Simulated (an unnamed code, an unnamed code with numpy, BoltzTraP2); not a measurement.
# Band extrema and thermoelectric coefficients of Fluorine, part 3 of 4

Aim: where do the bands of Fluorine have their extrema, how heavy are electrons and holes, and what Seebeck coefficient follows?

unnamed code; DFT PBEsol, scalar-relativistic, plane waves, PAW.

So far, gap on the ground-state mesh (eV): step 2 (a first look on a coarse mesh) 2.27; step 3 (relaxing the atoms, k-mesh 10×10×4, smearing width 0.02 eV) 2.83; step 7 (k-mesh 10×10×4, smearing width 0.01 eV, other band count) 2.83.

## Step 8: Transport from the interpolated bands

The bands are interpolated by star functions and summed on a fine mesh. With rigid bands and one relaxation time τ, the Seebeck coefficient is free of τ and the conductivities scale with it.

This step: DFT PBEsol, scalar-relativistic, plane waves, PAW (unnamed code with numpy post-processing).

Numbers from this step:

```
hole density-of-states mass at 300 K     : 17.7 m_e, all valleys
electron density-of-states mass at 300 K : 2.81 m_e, all valleys; rough where light
gap used                                 : 2.830 eV
```

Rigid bands, constant relaxation time; rows that the mesh does not resolve are left out. Transport, by row, the first 40 of 48 rows:

```tsv
T (K)	doping (cm^-3, + holes)	mu - E_VBM (eV)	S x (uV/K)	S y (uV/K)	S z (uV/K)	sigma/tau x (1/(Ω m s))	sigma/tau y (1/(Ω m s))	sigma/tau z (1/(Ω m s))	kappa_e/tau x (W/(m K s))	kappa_e/tau y (W/(m K s))	kappa_e/tau z (W/(m K s))	S² sigma/tau x (W/(m K² s))	S² sigma/tau y (W/(m K² s))	S² sigma/tau z (W/(m K² s))	R_H, B along z (cm³/C)	Lorenz number (1e-8 V²/K²)	conductivity mass (m_e)	minority/majority carriers	mean S with tau ~ 1/DOS (uV/K)
300	-1.00e21	2.943	-86.1	-83.8	-95.9	4.89e18	5.63e18	1.94e19	3.10e13	3.58e13	1.33e14	3.63e10	3.96e10	1.78e11	-0.00626	2.23	2.83	6.70e-50	-54.2
300	-3.00e20	2.874	-158.8	-155.8	-159.3	1.58e18	1.86e18	6.12e18	9.36e12	1.09e13	3.97e13	3.98e10	4.52e10	1.55e11	-0.0209	2.09	2.65	3.20e-48	-109
300	-1.00e20	2.833	-240.7	-238.2	-237	5.40e17	6.41e17	2.14e18	3.08e12	3.57e12	1.30e13	3.13e10	3.64e10	1.20e11	-0.0626	1.98	2.55	4.80e-47	-183.2
300	-3.00e19	2.797	-339.2	-337.2	-334.1	1.64e17	1.94e17	6.55e17	9.17e11	1.06e12	3.88e12	1.88e10	2.21e10	7.31e10	-0.209	1.93	2.5	6.40e-46	-278.6
300	-1.00e19	2.767	-432.3	-430.4	-426.8	5.47e16	6.50e16	2.20e17	3.05e11	3.53e11	1.29e12	1.02e10	1.20e10	4.00e10	-0.626	1.91	2.49	6.10e-45	-370.7
300	-3.00e18	2.736	-535.5	-533.6	-529.9	1.64e16	1.95e16	6.61e16	9.14e10	1.06e11	3.86e11	4.71e9	5.56e9	1.86e10	-2.09	1.91	2.49	6.90e-44	-473.6
300	-1.00e18	2.707	-630	-628.1	-624.4	5.48e15	6.51e15	2.20e16	3.05e10	3.53e10	1.29e11	2.17e9	2.57e9	8.59e9	-6.26	1.9	2.48	6.20e-43	-568
300	-1.00e17	2.647	-828.4	-826.5	-822.7	5.48e14	6.51e14	2.20e15	3.05e9	3.53e9	1.29e10	3.76e8	4.45e8	1.49e9	-62.6	1.9	2.48	6.20e-41	-766.3
300	1.00e17	0.2543	1138	1014	1058	9.63e13	4.46e14	4.04e14	4.79e8	1.55e9	1.67e9	1.25e8	4.59e8	4.53e8	14.8	1.3	8.93	6.20e-41	980.7
300	1.00e18	0.1948	940	815.7	860.1	9.63e14	4.46e15	4.04e15	4.79e9	1.55e10	1.67e10	8.51e8	2.97e9	2.99e9	1.48	1.3	8.93	6.20e-43	782.3
300	3.00e18	0.1663	845.4	721.1	765.4	2.89e15	1.34e16	1.21e16	1.44e10	4.66e10	5.00e10	2.06e9	6.96e9	7.10e9	0.492	1.3	8.93	6.90e-44	687.6
300	1.00e19	0.1352	741.6	617.3	661.7	9.64e15	4.46e16	4.04e16	4.79e10	1.55e11	1.67e11	5.30e9	1.70e10	1.77e10	0.147	1.3	8.94	6.20e-45	583.9
300	3.00e19	0.1067	646.9	522.7	567	2.89e16	1.34e17	1.21e17	1.44e11	4.66e11	4.99e11	1.21e10	3.65e10	3.89e10	0.0488	1.3	8.94	6.90e-46	489.4
300	1.00e20	0.0753	543.1	419.3	463.5	9.68e16	4.42e17	4.03e17	4.78e11	1.55e12	1.66e12	2.85e10	7.78e10	8.65e10	0.0143	1.31	8.97	6.10e-47	386.1
300	3.00e20	0.046	448.1	325.5	369.3	2.93e17	1.30e18	1.20e18	1.43e12	4.62e12	4.97e12	5.88e10	1.38e11	1.64e11	0.00447	1.31	9.06	6.60e-48	292.6
300	1.00e21	0.012	342.9	224.6	267.3	1.01e18	4.09e18	3.93e18	4.79e12	1.51e13	1.63e13	1.19e11	2.06e11	2.81e11	0.00106	1.34	9.37	5.30e-49	193.1
600	-1.00e21	2.919	-147.9	-146.6	-163.5	4.42e18	5.08e18	1.89e19	4.81e13	5.59e13	2.23e14	9.67e10	1.09e11	5.07e11	-0.0064	1.92	2.97	1.80e-24	-102.4
600	-3.00e20	2.831	-238.6	-236.3	-251.1	1.42e18	1.64e18	5.85e18	1.47e13	1.71e13	6.87e13	8.07e10	9.19e10	3.69e11	-0.0213	1.88	2.85	3.30e-23	-185.5
600	-1.00e20	2.766	-328.8	-326.4	-339.7	4.82e17	5.61e17	1.98e18	4.91e12	5.72e12	2.31e13	5.22e10	5.98e10	2.28e11	-0.0638	1.86	2.8	3.50e-22	-272.6
600	-3.00e19	2.701	-431	-428.5	-441.2	1.46e17	1.70e17	5.96e17	1.48e12	1.72e12	6.93e12	2.71e10	3.12e10	1.16e11	-0.213	1.85	2.78	4.10e-21	-373.4
600	-1.00e19	2.643	-525.1	-522.7	-535.2	4.87e16	5.67e16	1.99e17	4.92e11	5.72e11	2.31e12	1.34e10	1.55e10	5.70e10	-0.638	1.85	2.78	3.80e-20	-467.3
600	-3.00e18	2.58	-628.7	-626.2	-638.7	1.46e16	1.70e16	5.98e16	1.48e11	1.72e11	6.94e11	5.78e9	6.68e9	2.44e10	-2.13	1.85	2.77	4.20e-19	-570.7
600	-1.00e18	2.524	-723.4	-720.9	-733.3	4.87e15	5.68e15	1.99e16	4.92e10	5.72e10	2.31e11	2.55e9	2.95e9	1.07e10	-6.38	1.85	2.77	3.80e-18	-665.3
600	-1.00e17	2.405	-921.8	-919.3	-931.7	4.87e14	5.68e14	1.99e15	4.92e9	5.72e9	2.31e10	4.14e8	4.80e8	1.73e9	-63.8	1.85	2.77	3.80e-16	-863.7
600	1.00e17	0.5688	1173	1101	1116	1.09e14	2.48e14	2.80e14	7.84e8	1.86e9	1.53e9	1.50e8	3.00e8	3.49e8	11.8	1.09	13.3	3.80e-16	-
600	1.00e18	0.4498	974.3	902.2	917.4	1.09e15	2.48e15	2.80e15	7.84e9	1.86e10	1.53e10	1.04e9	2.02e9	2.36e9	1.18	1.09	13.3	3.80e-18	876.4
600	3.00e18	0.393	879.7	807.5	822.7	3.28e15	7.44e15	8.42e15	2.35e10	5.59e10	4.60e10	2.54e9	4.85e9	5.70e9	0.393	1.09	13.3	4.20e-19	781.8
600	1.00e19	0.3307	775.9	703.8	719	1.09e16	2.48e16	2.80e16	7.84e10	1.86e11	1.53e11	6.58e9	1.23e10	1.45e10	0.118	1.09	13.3	3.80e-20	678
600	3.00e19	0.2738	681.2	609.2	624.3	3.28e16	7.43e16	8.41e16	2.35e11	5.59e11	4.59e11	1.52e10	2.76e10	3.28e10	0.0392	1.09	13.3	4.20e-21	583.4
600	1.00e20	0.2114	577.4	505.6	520.6	1.09e17	2.47e17	2.80e17	7.85e11	1.86e12	1.53e12	3.65e10	6.31e10	7.59e10	0.0118	1.09	13.3	3.80e-22	479.8
600	3.00e20	0.1541	482.5	411.3	425.9	3.28e17	7.35e17	8.36e17	2.36e12	5.58e12	4.58e12	7.65e10	1.24e11	1.52e11	0.00391	1.1	13.4	4.20e-23	385.7
600	1.00e21	0.0899	378	308.9	322.3	1.10e18	2.38e18	2.74e18	7.93e12	1.85e13	1.52e13	1.57e11	2.27e11	2.85e11	0.00117	1.12	13.6	3.60e-24	283.8
900	-1.00e21	2.877	-192.5	-191.6	-206.9	3.82e18	4.39e18	1.73e19	5.36e13	6.16e13	2.49e14	1.42e11	1.61e11	7.39e11	-0.00672	1.59	3.32	8.60e-16	-139.5
900	-3.00e20	2.765	-288.9	-287.5	-303.3	1.22e18	1.41e18	5.35e18	1.66e13	1.92e13	7.80e13	1.02e11	1.16e11	4.92e11	-0.0223	1.58	3.18	1.20e-14	-233.5
900	-1.00e20	2.674	-381.3	-379.7	-395.4	4.14e17	4.78e17	1.80e18	5.60e12	6.47e12	2.63e13	6.02e10	6.89e10	2.82e11	-0.0668	1.58	3.14	1.20e-13	-324.8
900	-3.00e19	2.579	-484.2	-482.6	-498.3	1.25e17	1.44e17	5.43e17	1.68e12	1.95e12	7.93e12	2.93e10	3.36e10	1.35e11	-0.222	1.58	3.12	1.30e-12	-427.3
900	-1.00e19	2.493	-578.6	-577	-592.6	4.18e16	4.82e16	1.81e17	5.62e11	6.49e11	2.65e12	1.40e10	1.61e10	6.36e10	-0.667	1.58	3.12	1.20e-11	-521.6
900	-3.00e18	2.399	-682.3	-680.7	-696.3	1.25e16	1.45e16	5.44e16	1.69e11	1.95e11	7.94e11	5.83e9	6.71e9	2.64e10	-2.22	1.58	3.12	1.40e-10	-625.2
900	-1.00e18	2.314	-776.9	-775.3	-790.9	4.18e15	4.83e15	1.81e16	5.62e10	6.50e10	2.65e11	2.52e9	2.90e9	1.13e10	-6.67	1.58	3.12	1.20e-9	-719.9
900	-1.00e17	2.135	-975.3	-973.7	-989.4	4.18e14	4.83e14	1.81e15	5.62e9	6.50e9	2.65e10	3.97e8	4.58e8	1.77e9	-66.7	1.58	3.12	1.20e-7	-918.3
```

Mean of the diagonal. Seebeck coefficient against p-type doping:

```tsv
p-type doping (cm^-3)	300 K (μV/K)	600 K (μV/K)	900 K (μV/K)
1.0e17	1070	1130	1163
1.0e18	872	931	964
3.0e18	777	837	870
1.0e19	674	733	766
3.0e19	579	638	671
1.0e20	475	534	567
3.0e20	381	440	473
1.0e21	278	336	369
```

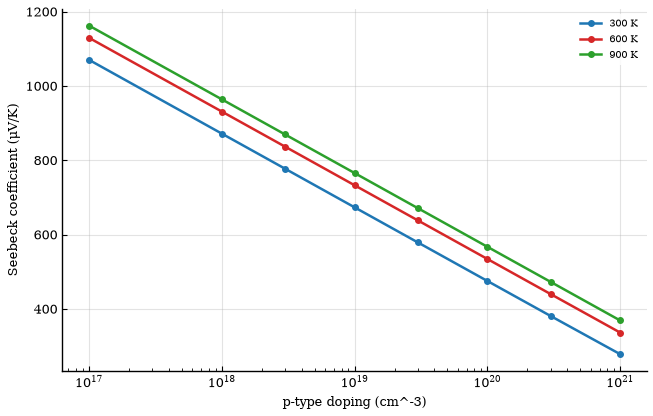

Seebeck coefficient, plotted against p-type doping.

The density of states has structure finer than the step of the table below, so its rows give means over 0.25 eV, whole bins alone (the curve runs from -1.5 to 4.32 eV). Peaks (eV: height): -0.560: 11.5, -0.420: 14.5, -0.200: 18.2, 3.460: 8.87, 3.500: 9.64.

Density of states against energy, zero at the valence-band maximum; means over each step:

```tsv
energy (eV)	density of states (states/eV/cell)
-1.00	0
-0.75	0.519
-0.50	10.7
-0.25	15.9
0.00	4.89
0.25	0
0.50	0
0.75	0
1.00	0
1.25	0
1.50	0
1.75	0
2.00	0
2.25	0
2.50	0
2.75	0.0524
3.00	1.19
3.25	4.28
3.50	7.42
3.75	3.04
4.00	0.0136
```

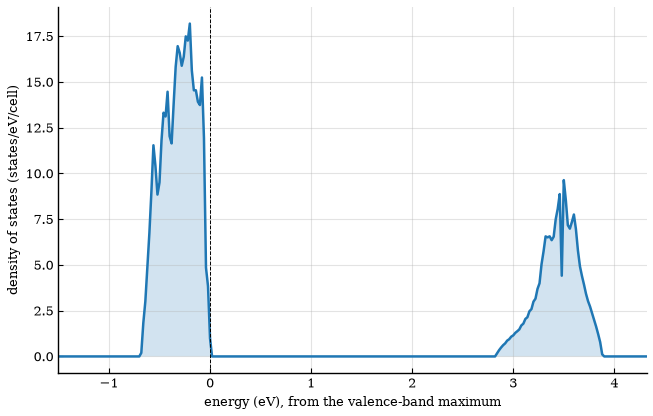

Density of states against energy.

Settings: bands on 14×14×6 points, 1776 star functions (5 a point), sums on 72×72×28; no shift of the gap.

The thermal density-of-states mass of electrons, 2.8 mₑ, agrees with 2.7 mₑ from the curvature and the valley count.

## Step 9: The same bands in BoltzTraP2

A public code on the same bands checks the own sums.

This step: DFT PBEsol, scalar-relativistic, plane waves, PAW; rigid bands, constant relaxation time (BoltzTraP2 26.3.1).

The run is started by

```console
$ btp2 -vv -n 2 interpolate -m 8 -e -0.12 -E 0.12 boltztrap.boltztrap
$ btp2 -vv -n 2 integrate interpolation.bt2 250:800:250
```

Numbers of over 12 decimals in the logs are rounded to 6 here.

Output:

```text
[... loader messages cut ...]
INFO    │ successfully loaded a VASP calculation
INFO    │ Fermi energy: -0.075170
INFO    │ Number of independent second-order linear response tensors: 4
INFO    │ Nvalence (before BANDANA) = 28.0
INFO    │ BANDANA output
INFO    │ 10 -0.152030 -0.134070 True
INFO    │ 11 -0.147857 -0.131689 True
INFO    │ 12 -0.141415 -0.130671 True
INFO    │ 13 -0.136700 -0.127178 True
INFO    │ 14 -0.023162 0.00076179 True
INFO    │ 15 -0.00437228 0.015329 True
INFO    │ Nvalence (after BANDANA chops off low and high lying bands) = 8.0
INFO    │ there are 324 irreducible k points in the input
INFO    │ 2592 irreducible k points have been requested
INFO    │ 4 unique rotations
INFO    │ 10368 total k points in the sphere
INFO    │ 2661 irreducible k points have been generated
INFO    │ the interpolation took 0.236 s
INFO    │ about to save the results to <dir>
INFO    │ saving the results took 0.0466 s
INFO    │ successfully loaded a BT2 calculation
INFO    │ Fermi energy: -0.075170
INFO    │ sucessfully loaded interpolation.bt2
INFO    │ rebuilding the bands took 0.184 s
INFO    │ computing the DOS took 0.0737 s
INFO    │ smoothing the DOS took 0.000564 s
INFO    │ Temperatures: [250. 500. 750.]
INFO    │ Fermi level from DFT: -0.075170
INFO    │ Refined Fermi level: -0.075244
INFO    │ Intrinsic chemical potential for each T: [-0.07524427 -0.07524427 -0.07524427]
INFO    │ Chemical potentials: [-0.130023   -0.12962749 -0.12923198 -0.12883646 -0.12844095 -0.12804543
INFO    │  ...
INFO    │ computing the FD moments took 0.0634 s
INFO    │ trace output file: interpolation.trace
INFO    │ conductivity/seebeck output file: interpolation.condtens
INFO    │ Hall coefficient output file: interpolation.halltens
INFO    │ JSON output file: interpolation.btj
```

The job ended after 3.6 s (2 threads of Arm Neoverse V2, shared host; peak memory 0.44 GiB).

(Part 3 of 4 ends here.)

[Launcher and loader lines and one remark on files are left out of these logs.]

[Logs are printed without paths, hosts, clocks, repeated set-up lines and the standing remarks that a program may print on its own settings, such as how far it seeks lower states.]

[Hosts, paths, dates, database ids (printed as entryN), source tags and the programs' standing remarks are cut or masked in the printed files.]
